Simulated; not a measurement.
# Magnetic order in a calculation of Gd₂In

Gd₂In (space group P6₃/mmc, No. 194). Collinear spins, PBEsol+U. Red arrows stand for moments up, blue ones for moments down; the arrows' direction in space is only a way to draw them. Other atoms are drawn small. Thin lines mark a cell that repeats in the calculation.

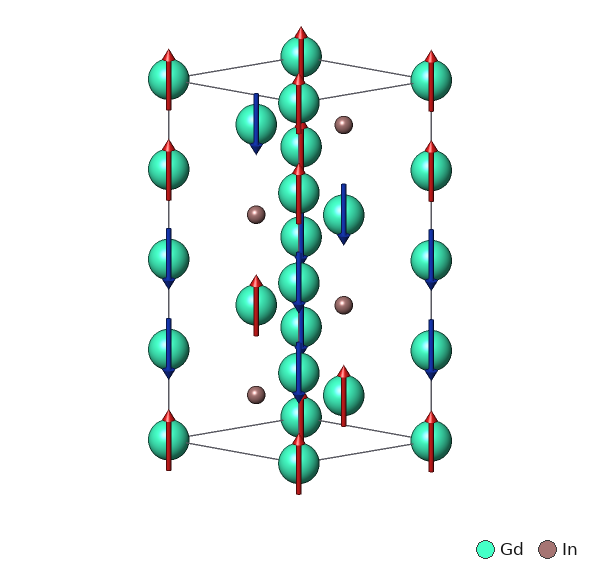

The Gd atoms carry 7.09 to 7.46 μB each, as the program attributes them to the atoms. Counted once each, as many moments point up as down, so the order is antiferromagnetic; the picture shows some atoms more than once. Whether this order is the lowest in energy takes runs of other orders to tell.

Measured cost: 85 s on 4 threads of Arm Neoverse V1, shared host (SCF, PBEsol+U, spin-polarised, Gd2In, 12 atoms, k-mesh 8×8×3, cutoff 420 eV).
